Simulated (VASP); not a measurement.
# Mg on the Ga site in a supercell of GaN, part 5 of 8

Aim: the formation energy and local structure of Mg on the Ga site in GaN. The start is a cell from a database of measured crystal structures.

VASP 6.6.1, plane waves and PAW; the level of theory is named at each step.

So far. Step 2 (Relaxing the host crystal): The run ended after 3 ionic steps, 0.043 eV below its first step, once forces and stress met EDIFFG = -0.02. Step 4 (The supercell without the defect): The perfect cell has a gap of 1.73 eV on this mesh, with its valence-band top at 2.658 eV, and charged states follow.

The database entry behind the starting cell differs from later determinations by our own check (about 0.3 % short, ideal inner coordinate), so it need not match the best structure at ambient conditions.

## 5. Reference Mg

This step: PBEsol; plane waves and PAW (Mg) (VASP 6.6.1).

System of this step: Mg. The structure is hexagonal, space group P6_3/mmc (No. 194). Conventional cell: a = 3.210 Å, b = 3.210 Å, c = 5.213 Å, α = 90.00°, β = 90.00°, γ = 120.00°. Nearest to Mg lie 12 Mg at 3.20 to 3.21 Å.

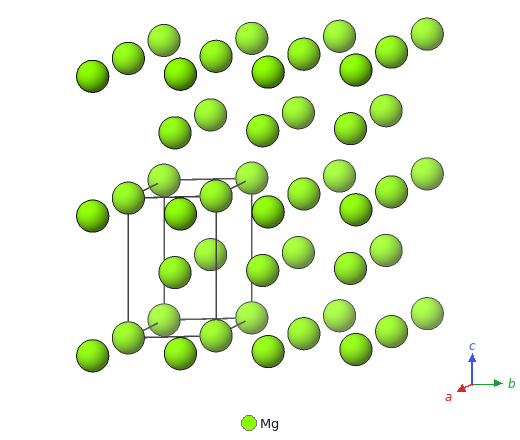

The cell of this step (magnesium green). 2×3×2 cells are drawn. Some periodic images of atoms are drawn too.

The reference for Mg is its crystal, relaxed at the cutoff of the large cell.

INCAR reads:

```
SYSTEM = Mg
PREC = Normal
ENCUT = 400
EDIFF = 1E-05
NELM = 120
ISMEAR = 1
SIGMA = 0.1
LREAL = Auto
ALGO = Fast
GGA = PS
NBANDS = 8
LORBIT = 11
LWAVE = .FALSE.
LCHARG = .FALSE.
KPAR = 16
LASPH = .TRUE.
IBRION = 2
NSW = 25
ISIF = 3
EDIFFG = -0.02
POTIM = 0.4
```

POSCAR reads:

```
Mg
1.0
    3.2100000000      0.0000000000      0.0000000000
   -1.6050000000      2.7799415461      0.0000000000
    0.0000000000      0.0000000000      5.2130400000
Mg
2
Direct
    0.0000000000      0.0000000000      0.0000000000
    0.3333333333      0.6666666667      0.5000000000
```

KPOINTS reads:

```
Automatic mesh
0
Gamma
10 10 5
0 0 0
```

The projector-augmented-wave data sets are Mg (PBE family, release 64).

Started as:

```console
$ mpirun -np 16 vasp_std
```

What it wrote:

```text
[banner, memory and clock lines left out]
running   16 mpi-ranks, on    1 nodes
 distrk:  each k-point on    1 cores,   16 groups
 distr:  one band on    1 cores,    1 groups

 POSCAR found type information on POSCAR Mg
 POSCAR found :  1 types and       2 ions
 [... a notice as in an earlier step ...]

|                                                                             |
|               ----> ADVICE to this user running VASP <----                  |
|                                                                             |
|     You have a (more or less) 'small supercell' and for smaller cells       |
|     it is recommended to use the reciprocal-space projection scheme!        |
|     The real-space optimization is not efficient for small cells and it     |
|     is also less accurate ...                                               |
|     Therefore, set LREAL=.FALSE. in the INCAR file.                         |
|                                                                             |

 [... a notice as in an earlier step ...]

 LDA part: xc-table for (Slater+PW92), standard interpolation
 POSCAR, INCAR and KPOINTS ok, starting setup
 FFT: planning ... GRIDC
 FFT: planning ... GRID_SOFT
 FFT: planning ... GRID
 WAVECAR not read
 entering main loop
       N       E                     dE             d eps       ncg     rms          rms(c)
DAV:   1    -0.143845146663E+01   -0.14385E+01   -0.12156E+03   696   0.274E+02
DAV:   2    -0.344113783196E+01   -0.20027E+01   -0.19679E+01   928   0.199E+01
DAV:   3    -0.345024901700E+01   -0.91112E-02   -0.91078E-02   912   0.175E+00
DAV:   4    -0.345026596534E+01   -0.16948E-04   -0.16948E-04   960   0.646E-02
DAV:   5    -0.345026603800E+01   -0.72661E-07   -0.72532E-07   928   0.251E-03    0.964E-01
RMM:   6    -0.343972361794E+01    0.10542E-01   -0.55500E-04   672   0.174E-01    0.614E-01
RMM:   7    -0.343005401423E+01    0.96696E-02   -0.24557E-03   672   0.347E-01    0.317E-02
RMM:   8    -0.343006804109E+01   -0.14027E-04   -0.95772E-05   672   0.784E-02    0.645E-03
RMM:   9    -0.343006811961E+01   -0.78519E-07   -0.66831E-06   537   0.192E-02
   1 F= -.34300681E+01 E0= -.34292991E+01  d E =-.343007E+01
 curvature:   0.00 expect dE= 0.000E+00 dE for cont linesearch  0.000E+00
 trial: gam= 0.00000 g(F)=  0.329E-45 g(S)=  0.782E-02 ort = 0.000E+00 (trialstep = 0.100E+01)
 search vector abs. value=  0.782E-02
 bond charge predicted
       N       E                     dE             d eps       ncg     rms          rms(c)
DAV:   1    -0.343622217005E+01   -0.61541E-02   -0.16283E-02   888   0.600E-01    0.516E-02
RMM:   2    -0.343617521152E+01    0.46959E-04   -0.74924E-05   634   0.553E-02    0.321E-02
RMM:   3    -0.343614153275E+01    0.33679E-04   -0.10078E-05   526   0.176E-02    0.184E-03
RMM:   4    -0.343614137162E+01    0.16114E-06   -0.51429E-07   377   0.493E-03
   2 F= -.34361414E+01 E0= -.34354346E+01  d E =-.607325E-02
[...]
3 F= -.34385473E+01 E0= -.34381080E+01  d E =-.847922E-02
[...]
4 F= -.34386042E+01 E0= -.34382378E+01  d E =-.853610E-02
[...]
5 F= -.34412759E+01 E0= -.34413590E+01  d E =-.267169E-02
[...]
6 F= -.34413004E+01 E0= -.34413916E+01  d E =-.269619E-02
[...]
7 F= -.34422332E+01 E0= -.34422957E+01  d E =-.932792E-03
 trial-energy change:   -0.000933  1 .order   -0.000939   -0.001503   -0.000374
 step:   1.6628(harm=  1.6628)  dis= 0.00000  next Energy=    -3.442301 (dE=-0.100E-02)
 bond charge predicted
       N       E                     dE             d eps       ncg     rms          rms(c)
DAV:   1    -0.344227769310E+01   -0.36060E-04   -0.41725E-04   920   0.994E-02    0.671E-03
RMM:   2    -0.344227645050E+01    0.12426E-05   -0.15638E-06   320   0.794E-03
   8 F= -.34422765E+01 E0= -.34423272E+01  d E =-.976035E-03
 curvature:  -0.83 expect dE=-0.326E-06 dE for cont linesearch -0.130E-06
 trial: gam= 0.00000 g(F)=  0.259E-47 g(S)=  0.392E-06 ort =-0.137E-04 (trialstep = 0.133E+01)
 search vector abs. value=  0.392E-06
 reached required accuracy - stopping structural energy minimisation
```

Run time: 5.6 s. Hardware: 16 MPI ranks of AMD EPYC 9R45, shared host; peak memory 1.7 GiB.

Parts of OUTCAR (step 5):

```text
   k-points           NKPTS =     42   k-points in BZ     NKDIM =     42   number of bands    NBANDS=      8

   ENCUT  =  400.0 eV  29.40 Ry    5.42 a.u.   5.23  5.23  8.50*2*pi/ulx,y,z

   NELECT =       4.0000    total number of electrons

 E-fermi :   2.7282

 k-point     1 :       0.0000    0.0000    0.0000
  band No.  band energies     occupation
      1      -4.3204      2.00000
      2       0.8158      2.00000
      3       1.1661      2.00000
      4      14.0538      0.00000
      5      14.0538      0.00000
      6      14.2837      0.00000
      7      14.2837      0.00000
      8      14.3516      0.00000

  Total        0.0004090      0.0004090     -0.0044722      0.0000000      0.0000000     -0.0000000
  in kB        0.0145379      0.0145379     -0.1589742      0.0000000      0.0000000     -0.0000000
  external PRESSURE =      -0.0432994 kB  Pullay stress =       0.0000000 kB

 POSITION                                       TOTAL-FORCE (eV/Angst)
 -----------------------------------------------------------------------------------
      0.00000      0.00000      0.00000        -0.000000      0.000000      0.000000
     -0.00000      1.81519      2.63253         0.000000     -0.000000      0.000000
 -----------------------------------------------------------------------------------
    total drift:                                0.000000     -0.000000      0.000000

  FREE ENERGIE OF THE ION-ELECTRON SYSTEM (eV)
  ---------------------------------------------------
  free  energy   TOTEN  =        -3.4422764505 eV

  energy  without entropy=       -3.4424288454  energy(sigma->0) =       -3.44232725

[... 1 part as in an earlier step ...]

[... 15 further parts left out ...]
```

CONTCAR:

```
Mg
   1.00000000000000
     3.1440020588864415   -0.0000000000000000    0.0000000000000000
    -1.5720010294432207    2.7227856525011647   -0.0000000000000000
    -0.0000000000000000    0.0000000000000000    5.2650688487081245
  Mg
     2
Direct
     0.0000000000000000    0.0000000000000000    0.0000000000000000
     0.3333333332999970    0.6666666667000030    0.5000000000000000
```

The k-mesh is coarse for a metal. The run keeps the 24 symmetry operations of its start, so it cannot find a distortion of lower symmetry.

The steps of the relaxation:

```tsv
step	energy less that of the first step (eV)	largest force (eV/Å)	pressure (GPa)	volume (Å³)
1	0.0000	0.0000	-1.15	46.52
2	-0.0061	0.0000	-0.46	45.62
3	-0.0085	0.0000	0.22	44.78
4	-0.0085	0.0000	0.37	44.62
5	-0.0112	0.0000	0.50	44.48
6	-0.0112	0.0000	0.51	44.46
7	-0.0122	0.0000	0.13	44.92
8	-0.0122	0.0000	0.00	45.07
```

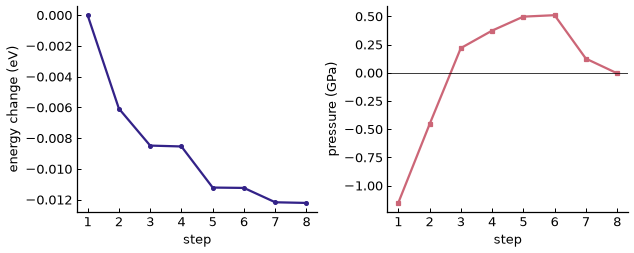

Energy and pressure along the relaxation.

```tsv
conventional cell, symmetrised	before	after	change
a (Å)	3.210	3.144	-2.1 %
b (Å)	3.210	3.144	-2.1 %
c (Å)	5.213	5.265	+1.0 %
volume (Å³/atom)	23.26	22.54	-3.1 %
```

The relaxed structure:

```xyz
2
Lattice="3.1440 0.0000 0.0000 -1.5720 2.7228 0.0000 0.0000 0.0000 5.2651" Properties=species:S:1:pos:R:3 pbc="T T T"
Mg    0.0000    0.0000    0.0000
Mg    0.0000    1.8152    2.6325
```

This step gave:

- electronic cycles: 29
- electrons: 4
- free energy (TOTEN): -3.442 eV
- energy at zero smearing: -3.442 eV
- Fermi energy: 2.728 eV
- metallic: yes

The run ended after 8 ionic steps, 0.012 eV below its first step, once forces and stress met EDIFFG = -0.02.

Energy at zero smearing: -3.44233 eV.

## 6. Reference Ga

This step: PBEsol; plane waves and PAW (Ga) (VASP 6.6.1).

System of this step: Ga. Symmetry: Cmce, No. 64, orthorhombic system. Conventional cell: a = 4.432 Å, b = 7.598 Å, c = 4.556 Å, α = 90.00°, β = 90.00°, γ = 90.00°. Nearest to Ga lie 7 Ga at 2.49 to 2.75 Å.

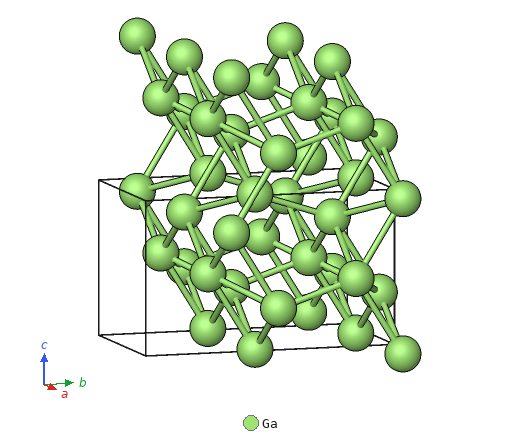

The cell of this step (gallium green). 2×1×2 conventional cells are drawn. Some periodic images of atoms are drawn too.

The reference for Ga is its crystal, relaxed at the cutoff of the large cell.

INCAR, as its differences from that of step 5:

```diff
@@ -1,2 +1,2 @@
-SYSTEM = Mg
+SYSTEM = Ga
 PREC = Normal
@@ -10,3 +10,3 @@
 GGA = PS
-NBANDS = 8
+NBANDS = 12
 LORBIT = 11
```

POSCAR reads:

```
Ga
1.0
    2.2160233304     -3.7989918401      0.0000000000
    2.2160233304      3.7989918401      0.0000000000
    0.0000000000      0.0000000000      4.5555035300
Ga
4
Direct
    0.6556957200      0.3443042800      0.4154013900
    0.8443042800      0.1556957200      0.9154013900
    0.3443042800      0.6556957200      0.5845986100
    0.1556957200      0.8443042800      0.0845986100
```

KPOINTS reads:

```
Automatic mesh
0
Gamma
7 7 6
0 0 0
```

PAW data sets: Ga (PBE family, release 64).

Started as:

```console
$ mpirun -np 16 vasp_std
```

What it wrote:

```text
[banner, memory and clock lines left out]
running   16 mpi-ranks, on    1 nodes
 distrk:  each k-point on    1 cores,   16 groups
 distr:  one band on    1 cores,    1 groups

 POSCAR found type information on POSCAR Ga
 POSCAR found :  1 types and       4 ions
 [... a notice as in an earlier step ...]

 [... a notice as in an earlier step ...]

 [... a notice as in an earlier step ...]

 LDA part: xc-table for (Slater+PW92), standard interpolation
 POSCAR, INCAR and KPOINTS ok, starting setup
 FFT: planning ... GRIDC
 FFT: planning ... GRID_SOFT
 FFT: planning ... GRID
 WAVECAR not read
 entering main loop
       N       E                     dE             d eps       ncg     rms          rms(c)
DAV:   1     0.184600423368E+02    0.18460E+02   -0.37338E+03  1536   0.641E+02
DAV:   2    -0.122592862704E+02   -0.30719E+02   -0.29607E+02  1932   0.944E+01
DAV:   3    -0.135104531214E+02   -0.12512E+01   -0.12375E+01  2040   0.195E+01
DAV:   4    -0.135180938350E+02   -0.76407E-02   -0.76339E-02  1772   0.142E+00
DAV:   5    -0.135181199669E+02   -0.26132E-04   -0.26131E-04  1968   0.781E-02    0.521E+00
RMM:   6    -0.134208219001E+02    0.97298E-01   -0.97404E-03  1536   0.927E-01    0.303E+00
RMM:   7    -0.133570434734E+02    0.63778E-01   -0.28786E-02  1536   0.150E+00    0.238E-01
RMM:   8    -0.133571295137E+02   -0.86040E-04   -0.11658E-03  1536   0.277E-01    0.360E-02
RMM:   9    -0.133571341945E+02   -0.46809E-05   -0.80256E-05  1514   0.584E-02
   1 F= -.13357134E+02 E0= -.13357051E+02  d E =-.133571E+02
 curvature:   0.00 expect dE= 0.000E+00 dE for cont linesearch  0.000E+00
 trial: gam= 0.00000 g(F)=  0.188E-03 g(S)=  0.835E-03 ort = 0.000E+00 (trialstep = 0.100E+01)
 search vector abs. value=  0.102E-02
 bond charge predicted
       N       E                     dE             d eps       ncg     rms          rms(c)
DAV:   1    -0.133578034008E+02   -0.67389E-03   -0.56750E-03  1932   0.400E-01    0.709E-02
RMM:   2    -0.133576974305E+02    0.10597E-03   -0.13075E-04  1535   0.772E-02    0.386E-02
RMM:   3    -0.133576367815E+02    0.60649E-04   -0.69584E-05  1536   0.472E-02    0.689E-03
RMM:   4    -0.133576366655E+02    0.11604E-06   -0.43132E-06   945   0.131E-02
   2 F= -.13357637E+02 E0= -.13357521E+02  d E =-.502471E-03
 trial-energy change:   -0.000502  1 .order   -0.000557   -0.001024   -0.000090
 step:   1.1631(harm=  1.0967)  dis= 0.00151  next Energy=   -13.357644 (dE=-0.510E-03)
 bond charge predicted
       N       E                     dE             d eps       ncg     rms          rms(c)
DAV:   1    -0.133576424563E+02   -0.56748E-05   -0.14594E-04  1916   0.653E-02    0.112E-02
RMM:   2    -0.133576389731E+02    0.34831E-05   -0.35620E-06   796   0.126E-02
   3 F= -.13357639E+02 E0= -.13357520E+02  d E =-.504779E-03
 curvature:  -0.29 expect dE=-0.466E-04 dE for cont linesearch -0.497E-07
 trial: gam= 0.16994 g(F)=  0.590E-04 g(S)=  0.102E-03 ort =-0.132E-04 (trialstep = 0.103E+01)
 search vector abs. value=  0.186E-03
 reached required accuracy - stopping structural energy minimisation
```

It took 5.2 s on 16 MPI ranks; peak memory 2.3 GiB.

From OUTCAR (step 6):

```text
   k-points           NKPTS =     64   k-points in BZ     NKDIM =     64   number of bands    NBANDS=     12

   ENCUT  =  400.0 eV  29.40 Ry    5.42 a.u.   7.17  7.17  7.43*2*pi/ulx,y,z

   NELECT =      12.0000    total number of electrons

 E-fermi :   2.3360

 k-point     1 :       0.0000    0.0000    0.0000
  band No.  band energies     occupation
    ...
      2      -2.0862      2.00000
      3      -1.6734      2.00000
      4       0.6042      2.00000
      5       0.8249      2.00000
      6       1.5235      2.00000
      7       3.2598     -0.00000
      8       3.2866     -0.00000
      9       3.4073     -0.00000
     10       7.5261      0.00000
     11       7.6839      0.00000
    ...

  Total       -0.0739977      0.0358188     -0.0615058      0.0000000      0.0000000      0.0000000
  in kB       -1.5371675      0.7440716     -1.2776714      0.0000000      0.0000000      0.0000000
  external PRESSURE =      -0.6902558 kB  Pullay stress =       0.0000000 kB

 POSITION                                       TOTAL-FORCE (eV/Angst)
 -----------------------------------------------------------------------------------
      2.22040     -1.18426      1.89504         0.000000      0.019525      0.000944
      2.22040     -2.62371      4.17550         0.000000     -0.019525      0.000944
      2.22040      1.18426      2.66587         0.000000     -0.019525     -0.000944
      2.22040      2.62371      0.38542         0.000000      0.019525     -0.000944
 -----------------------------------------------------------------------------------
    total drift:                               -0.000000     -0.000000      0.000000

  FREE ENERGIE OF THE ION-ELECTRON SYSTEM (eV)
  ---------------------------------------------------
  free  energy   TOTEN  =       -13.3576389731 eV

  energy  without entropy=      -13.3572809681  energy(sigma->0) =      -13.35751964

[... 1 part as in an earlier step ...]

[... 15 further parts left out ...]
```

CONTCAR:

```
Ga
   1.00000000000000
     2.2204033708334499   -3.8079686163743949    0.0000000000000000
     2.2204033708334499    3.8079686163743949   -0.0000000000000000
     0.0000000000000000    0.0000000000000000    4.5609174042364451
  Ga
     4
Direct
     0.6554974320780785    0.3445025679219215    0.4154959771035865
     0.8445025679219215    0.1554974320780785    0.9154959771035864
     0.3445025679219215    0.6554974320780785    0.5845040228964136
     0.1554974320780785    0.8445025679219215    0.0845040228964135
```

The run keeps the 8 symmetry operations of its start, so it cannot find a distortion of lower symmetry.

The steps of the relaxation:

```tsv
step	energy less that of the first step (eV)	largest force (eV/Å)	pressure (GPa)	volume (Å³)
1	0.0000	0.0349	0.34	76.70
2	-0.0005	0.0213	-0.03	77.07
3	-0.0005	0.0195	-0.07	77.13
```

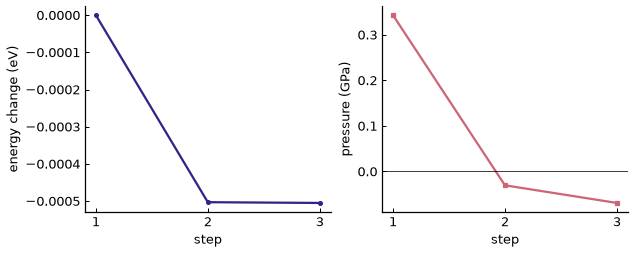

Energy and pressure along the relaxation.

```tsv
conventional cell, symmetrised	before	after	change
a (Å)	4.432	4.441	+0.2 %
b (Å)	7.598	7.616	+0.2 %
c (Å)	4.556	4.561	+0.1 %
volume (Å³/atom)	19.18	19.28	+0.6 %
```

The relaxed structure:

```
Ga
1.0
     2.22040   -3.80797    0.00000
     2.22040    3.80797    0.00000
     0.00000    0.00000    4.56092
Ga
4
Direct
  0.65550 0.34450 0.41550
  0.84450 0.15550 0.91550
  0.34450 0.65550 0.58450
  0.15550 0.84450 0.08450
```

This step gave:

```
electronic cycles       : 15
electrons               : 12
free energy (TOTEN)     : -13.36 eV
energy at zero smearing : -13.36 eV
Fermi energy            : 2.336 eV
```

The run ended after 3 ionic steps, 0.001 eV below its first step, once forces and stress met EDIFFG = -0.02.

Energy at zero smearing: -13.35752 eV.

(Part 5 of 8 ends here.)

[Lines on the potential files, build, host, timing and source positions are cut from VASP's logs without a mark.]

[Logs are printed without paths, hosts, clocks, repeated set-up lines and the standing remarks that a program may print on its own settings, such as how far it seeks lower states.]

[Hosts, paths, dates, database ids (printed as entryN), source tags and the programs' standing remarks are cut or masked in the printed files.]

[Runs that stopped without an error message from VASP are left out.]

[In band tables of VASP the shares of atoms and orbitals are scaled to a sum of 1 inside the atoms' spheres.]
